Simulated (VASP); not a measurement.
# CdF2: X-ray absorption with a core hole, part 2 of 3

What does the core hole do to the absorption edge in CdF2? The cell has space group Fm-3m. The start is a cell from a database of measured crystal structures.

VASP 6.6.1, plane waves and PAW; the level of theory is named at each step.

So far: The starting structure; Supercell without a hole.

## (3) K edge, Wyckoff site F c, full hole

This step: supercell core-hole method, PBE, full hole; plane waves and PAW (F, Cd, F) (VASP 6.6.1).

One core electron is taken from the first atom, which POSCAR lists as a species of its own, and NELECT stays that of the neutral valence shell, so the cell is charged against a background. NBANDS covers the range above the edge. The first density still holds the charge taken from the core, which is what the BRMIX lines of the log report.

INCAR reads:

```
SYSTEM = CdF2
PREC = Accurate
ENCUT = 400
EDIFF = 1E-06
NELM = 100
ISMEAR = 0
SIGMA = 0.05
LREAL = .FALSE.
ALGO = Normal
GGA = PE
NBANDS = 216
LWAVE = .FALSE.
LCHARG = .FALSE.
KPAR = 2
ICORELEVEL = 2
CLNT = 1
CLN = 1
CLL = 0
CLZ = 1
CH_LSPEC = .TRUE.
CH_NEDOS = 1500
CH_SIGMA = 0.5
NELECT = 156
```

POSCAR reads:

```
CdF2
1.0
   -2.6940000000     -2.6940000000     -5.3880000000
   -2.6940000000     -2.6940000000      5.3880000000
   -2.6940000000      5.3880000000      2.6940000000
F Cd F
1 6 11
Direct
    0.5416666667      0.6250000000      0.3333333333
    0.6666666667      0.0000000000      0.3333333333
    0.5000000000      0.5000000000      0.0000000000
    0.0000000000      0.0000000000      0.0000000000
    0.8333333333      0.5000000000      0.6666666667
    0.3333333333      0.0000000000      0.6666666667
    0.1666666667      0.5000000000      0.3333333333
    0.3750000000      0.1250000000      0.0000000000
    0.8750000000      0.6250000000      0.0000000000
    0.7083333333      0.1250000000      0.6666666667
    0.2083333333      0.6250000000      0.6666666667
    0.0416666667      0.1250000000      0.3333333333
    0.2916666667      0.8750000000      0.3333333333
    0.1250000000      0.3750000000      0.0000000000
    0.6250000000      0.8750000000      0.0000000000
    0.4583333333      0.3750000000      0.6666666667
    0.9583333333      0.8750000000      0.6666666667
    0.7916666667      0.3750000000      0.3333333333
```

KPOINTS reads:

```
Automatic mesh
0
Gamma
3 3 3
0 0 0
```

Potentials, in the order of the species: F, Cd and F (PBE family, release 64).

Run with:

```
> mpirun -np 8 vasp_std
```

The log of the run:

```text
[banner, memory and clock lines left out]
running    8 mpi-ranks, on    1 nodes
 distrk:  each k-point on    4 cores,    2 groups
 distr:  one band on    1 cores,    4 groups

 POSCAR found type information on POSCAR F CdF
 POSCAR found :  3 types and      18 ions
|                                                                             |
|           W    W    AA    RRRRR   N    N  II  N    N   GGGG   !!!           |
|           W    W   A  A   R    R  NN   N  II  NN   N  G    G  !!!           |
|           W    W  A    A  R    R  N N  N  II  N N  N  G       !!!           |
|           W WW W  AAAAAA  RRRRR   N  N N  II  N  N N  G  GGG   !            |
|           WW  WW  A    A  R   R   N   NN  II  N   NN  G    G                |
|           W    W  A    A  R    R  N    N  II  N    N   GGGG   !!!           |
|                                                                             |
|     For optimal performance we recommend to set                             |
|       NCORE = 2 up to number-of-cores-per-socket                            |
|     NCORE specifies how many cores store one orbital (NPAR=cpu/NCORE).      |
|     This setting can greatly improve the performance of VASP for DFT.       |
|     The default, NCORE=1 might be grossly inefficient on modern             |
|     multi-core architectures or massively parallel machines. Do your        |
|     Unfortunately you need to use the default for GW and RPA                |
|     calculations (for HF NCORE is supported but not extensively tested      |
|     yet).                                                                   |
|                                                                             |

 [... a notice as in an earlier step ...]

 LDA part: xc-table for (Slater+PW92), standard interpolation
 POSCAR, INCAR and KPOINTS ok, starting setup
 FFT: planning ... GRIDC
 FFT: planning ... GRID_SOFT
 FFT: planning ... GRID
 WAVECAR not read
 entering main loop
       N       E                     dE             d eps       ncg     rms          rms(c)
DAV:   1     0.117067316173E+04    0.11707E+04   -0.60231E+04  4328   0.606E+02
DAV:   2    -0.181239218118E+03   -0.13519E+04   -0.12073E+04  4728   0.229E+02
DAV:   3    -0.269657616636E+03   -0.88418E+02   -0.86684E+02  5000   0.631E+01
DAV:   4    -0.270349368014E+03   -0.69175E+00   -0.69135E+00  4904   0.606E+00
DAV:   5    -0.270350931587E+03   -0.15636E-02   -0.15635E-02  4976   0.250E-01BRMIX: very serious problems
 the old and the new charge density differ
 old charge density:   157.00000 new  156.00001
BRMIX: very serious problems
 the old and the new charge density differ
 old charge density:   157.00000 new  156.00001
    0.298E+01
DAV:   6    -0.254761371587E+03    0.15590E+02   -0.81292E+00  5304   0.211E+01    0.190E+01
DAV:   7    -0.254472866152E+03    0.28851E+00   -0.62262E+00  4808   0.532E+00    0.953E+00
DAV:   8    -0.254312610513E+03    0.16026E+00   -0.44305E-01  4840   0.192E+00    0.197E+00
DAV:   9    -0.254259839750E+03    0.52771E-01   -0.28751E-02  5376   0.147E+00    0.874E-01
DAV:  10    -0.254259942376E+03   -0.10263E-03   -0.17230E-02  4832   0.468E-01    0.382E-01
DAV:  11    -0.254260222881E+03   -0.28051E-03   -0.15359E-03  4856   0.108E-01    0.169E-01
DAV:  12    -0.254260784604E+03   -0.56172E-03   -0.57351E-04  4560   0.895E-02    0.993E-02
DAV:  13    -0.254260754428E+03    0.30175E-04   -0.69864E-05  5104   0.365E-02    0.301E-02
DAV:  14    -0.254260757273E+03   -0.28444E-05   -0.14556E-05  4608   0.120E-02    0.884E-03
DAV:  15    -0.254260758031E+03   -0.75850E-06   -0.21576E-06  4728   0.421E-03
   1 F= -.25426076E+03 E0= -.25426076E+03  d E =-.148750E-22
 Starting Core_Hole_Spec
 Ending Core_Hole_Spec
```

The job ended after 38 s (8 MPI ranks of Intel Xeon 6975P-C (Granite Rapids), shared host; peak memory 1.9 GiB).

Parts of OUTCAR (step 3):

```text
NELECT = 156

 ion  position               nearest neighbor table
   1  0.542  0.625  0.333-   3 2.33   2 2.33   5 2.33   7 2.33
   2  0.667  0.000  0.333-  15 2.33   8 2.33  12 2.33  13 2.33   1 2.33  17 2.33  18 2.33  10 2.33

 Found     10 irreducible k-points:

   k-points           NKPTS =     10   k-points in BZ     NKDIM =     10   number of bands    NBANDS=    216

 the core state eigenenergies are
   1-  1s   -733.7824
   2-  1s -26513.3133  2s  -3930.4006  2p  -3525.6553  3s   -727.4111  3p   -594.6995
       3d   -387.1301  4s    -99.8560  4p    -60.9608
   3-  1s -26513.3468  2s  -3930.4341  2p  -3525.6888  3s   -727.4446  3p   -594.7330
       3d   -387.1636  4s    -99.8896  4p    -60.9944
   4-  1s -26512.6257  2s  -3929.7114  2p  -3524.9659  3s   -726.7299  3p   -594.0182
       3d   -386.4479  4s    -99.1896  4p    -60.2968
   5-  1s -26513.3468  2s  -3930.4341  2p  -3525.6888  3s   -727.4446  3p   -594.7330
       3d   -387.1636  4s    -99.8896  4p    -60.9944
   6-  1s -26512.6257  2s  -3929.7114  2p  -3524.9659  3s   -726.7299  3p   -594.0182
       3d   -386.4479  4s    -99.1896  4p    -60.2968
   7-  1s -26513.3472  2s  -3930.4344  2p  -3525.6892  3s   -727.4450  3p   -594.7334
       3d   -387.1640  4s    -99.8900  4p    -60.9948
   8-  1s   -653.1181
   9-  1s   -653.2167
  10-  1s   -653.1181
  11-  1s   -653.2167
  12-  1s   -653.1172
  13-  1s   -653.4385
  14-  1s   -653.4613
  15-  1s   -653.4311
  16-  1s   -653.4613
  17-  1s   -653.4311
  18-  1s   -653.4946

 E-fermi :  -0.8593

 k-point     1 :       0.0000    0.0000    0.0000
  band No.  band energies     occupation
    ...
     74      -1.4972      2.00000
     75      -1.4694      2.00000
     76      -1.3942      2.00000
     77      -1.3193      2.00000
     78      -1.3128      2.00000
     79       1.6576      0.00000
     80       5.5796      0.00000
     81       5.9356      0.00000
     82       5.9692      0.00000
     83       6.3899      0.00000
    ...

 k-point     2 :       0.3333   -0.0000   -0.0000
  band No.  band energies     occupation
    ...
     74      -1.5104      2.00000
     75      -1.4651      2.00000
     76      -1.4174      2.00000
     77      -1.2924      2.00000
     78      -1.2470      2.00000
     79       2.7944      0.00000
     80       4.8331      0.00000
     81       5.6619      0.00000
     82       5.7110      0.00000
     83       6.2806      0.00000
    ...

  Total      -13.9867297    -13.9867297    -13.9232142     -0.0469072      0.0434866      0.0434866
  in kB      -95.5108578    -95.5108578    -95.0771304     -0.3203138      0.2969558      0.2969556
  external PRESSURE =     -95.3662820 kB  Pullay stress =       0.0000000 kB

 POSITION                                       TOTAL-FORCE (eV/Angst)
 -----------------------------------------------------------------------------------
     -4.04100     -1.34700      1.34700         0.001590      0.001590     -0.002058
     -2.69400     -0.00000     -2.69400        -1.167226     -1.167226      1.142361
     -2.69400     -2.69400      0.00000         1.185677     -1.136658     -1.167169
      0.00000      0.00000      0.00000        -0.012161     -0.035726      0.035754
     -5.38800      0.00000      0.00000        -1.136658      1.185677     -1.167169
     -2.69400      2.69400      0.00000        -0.035726     -0.012161      0.035754
     -2.69400     -0.00000      2.69400         1.169046      1.169046      1.116577
     -1.34700     -1.34700     -1.34700        -0.125320      0.019183      0.007747
     -4.04100     -4.04100     -1.34700         0.048831      0.054618     -0.049323
     -4.04100      1.34700     -1.34700         0.019183     -0.125320      0.007747
     -4.04100      1.34700      4.04100         0.054618      0.048831     -0.049323
     -1.34700      1.34700      1.34700        -0.007141     -0.007141      0.098321
     -4.04100     -1.34700      4.04100         0.016095      0.016095     -0.786126
     -1.34700     -1.34700      1.34700        -0.769803     -0.039222      0.039018
     -4.04100     -4.04100      1.34700         0.020372      0.792451     -0.020962
     -4.04100      1.34700      1.34700        -0.039222     -0.769803      0.039018
     -6.73500     -1.34700      1.34700         0.792451      0.020372     -0.020962
     -4.04100     -1.34700     -1.34700        -0.014604     -0.014604      0.740796
 -----------------------------------------------------------------------------------
    total drift:                                0.000033      0.000024     -0.000016

  FREE ENERGIE OF THE ION-ELECTRON SYSTEM (eV)
  ---------------------------------------------------
  free  energy   TOTEN  =      -254.2607580312 eV

  energy  without entropy=     -254.2607580312  energy(sigma->0) =     -254.26075803

[... 7 parts as in an earlier step ...]

[... 4 further parts left out ...]
```

This step gave:

```
free energy (TOTEN) : -254.2608 eV
Fermi energy        : -0.8593 eV
```

The imaginary dielectric function times 10^5 has structure finer than the step of the table below, so its rows give means over 2.5 eV, whole bins alone (the curve runs from 659 to 704 eV). Peaks (eV: height): xx 668.95: 7.42, 672.19: 6.08, 675.02: 8.09, 683.82: 9.39, 694.64: 3.87, 698.58: 8.89; zz 669.05: 7.67, 672.19: 5.91, 675.12: 8.03, 680.88: 4.01, 683.82: 9.99, 693.33: 3.92, 698.58: 9.19.

Smoothed further by a Gaussian, to a width of roughly 1 to 1.2 eV in all; heights scale with one over the cell volume; the energy axis is the program's own, and the fall at its high end is where NBANDS ends. Table of imaginary dielectric function times 10^5 by photon energy; means over each step:

```tsv
photon energy (eV)	xx	zz
662.5	0.0111	0.00657
665.0	0.0807	0.0875
667.5	2.82	2.79
670.0	3.84	3.92
672.5	4.28	4.24
675.0	6.50	6.54
677.5	1.79	1.78
680.0	2.39	2.39
682.5	4.88	4.86
685.0	5.86	5.87
687.5	2.10	2.09
690.0	1.19	1.19
692.5	2.96	3.00
695.0	3.27	3.25
697.5	5.72	5.72
700.0	6.11	6.13
```

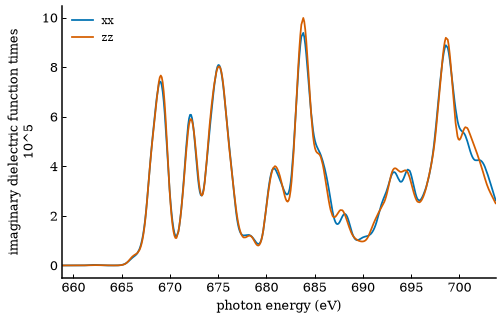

Imaginary dielectric function times 10^5, plotted against photon energy.

The smoothed xx curve reaches a tenth of its top at about 667 eV.

## (4) K edge, Wyckoff site F c, no hole

This step: supercell core-hole method, PBE, no hole; plane waves and PAW (F, Cd, F) (VASP 6.6.1).

With CLZ = 0 the final states feel no hole, which shows what the hole does. NBANDS covers the range above the edge.

Changes to INCAR since step 3:

```diff
@@ -18,3 +18,3 @@
 CLL = 0
-CLZ = 1
+CLZ = 0
 CH_LSPEC = .TRUE.
@@ -22,2 +22 @@
 CH_SIGMA = 0.5
-NELECT = 156
```

POSCAR is that of step 3.

KPOINTS is that of step 3.

Run with:

```
> mpirun -np 8 vasp_std
```

The log of the run:

```text
[banner, memory and clock lines left out]
running    8 mpi-ranks, on    1 nodes
 distrk:  each k-point on    4 cores,    2 groups
 distr:  one band on    1 cores,    4 groups

 POSCAR found type information on POSCAR F CdF
 POSCAR found :  3 types and      18 ions
 [... a notice as in an earlier step ...]

 [... a notice as in an earlier step ...]

 LDA part: xc-table for (Slater+PW92), standard interpolation
 POSCAR, INCAR and KPOINTS ok, starting setup
 FFT: planning ... GRIDC
 FFT: planning ... GRID_SOFT
 FFT: planning ... GRID
 WAVECAR not read
 entering main loop
       N       E                     dE             d eps       ncg     rms          rms(c)
DAV:   1     0.135815964328E+04    0.13582E+04   -0.59720E+04  4328   0.605E+02
DAV:   2     0.144349379923E+02   -0.13437E+04   -0.11988E+04  4720   0.227E+02
DAV:   3    -0.744304963615E+02   -0.88865E+02   -0.87137E+02  5032   0.630E+01
DAV:   4    -0.751303121600E+02   -0.69982E+00   -0.69942E+00  4944   0.607E+00
DAV:   5    -0.751319179459E+02   -0.16058E-02   -0.16057E-02  4952   0.250E-01    0.248E+01
DAV:   6    -0.651737872992E+02    0.99581E+01   -0.34586E+00  5296   0.198E+01    0.192E+01
DAV:   7    -0.654809831108E+02   -0.30720E+00   -0.54920E+00  4856   0.472E+00    0.106E+01
DAV:   8    -0.653856346376E+02    0.95348E-01   -0.42175E-01  4736   0.189E+00    0.218E+00
DAV:   9    -0.653284447861E+02    0.57190E-01   -0.24357E-02  5056   0.138E+00    0.352E-01
DAV:  10    -0.653320864311E+02   -0.36416E-02   -0.17539E-02  4728   0.389E-01    0.385E-01
DAV:  11    -0.653327100938E+02   -0.62366E-03   -0.78212E-04  4728   0.723E-02    0.119E-01
DAV:  12    -0.653329575948E+02   -0.24750E-03   -0.20398E-04  4672   0.385E-02    0.454E-02
DAV:  13    -0.653329638742E+02   -0.62795E-05   -0.50277E-06  5016   0.866E-03    0.197E-02
DAV:  14    -0.653329656657E+02   -0.17914E-05   -0.40293E-06  4536   0.690E-03    0.395E-03
DAV:  15    -0.653329655236E+02    0.14207E-06   -0.44933E-07  4296   0.192E-03
   1 F= -.65332966E+02 E0= -.65332966E+02  d E =-.282077E-31
 Starting Core_Hole_Spec
 Ending Core_Hole_Spec
```

The job ended after 38 s (8 MPI ranks; peak memory 1.9 GiB; 4.2 min of CPU time).

(Continued in part 3 of 3.)

[Lines on the potential files, build, host, timing and source positions are cut from VASP's logs without a mark.]

[Logs are printed without paths, hosts, clocks, repeated set-up lines and the standing remarks that a program may print on its own settings, such as how far it seeks lower states.]

[Hosts, paths, dates, database ids (printed as entryN), source tags and the programs' standing remarks are cut or masked in the printed files.]
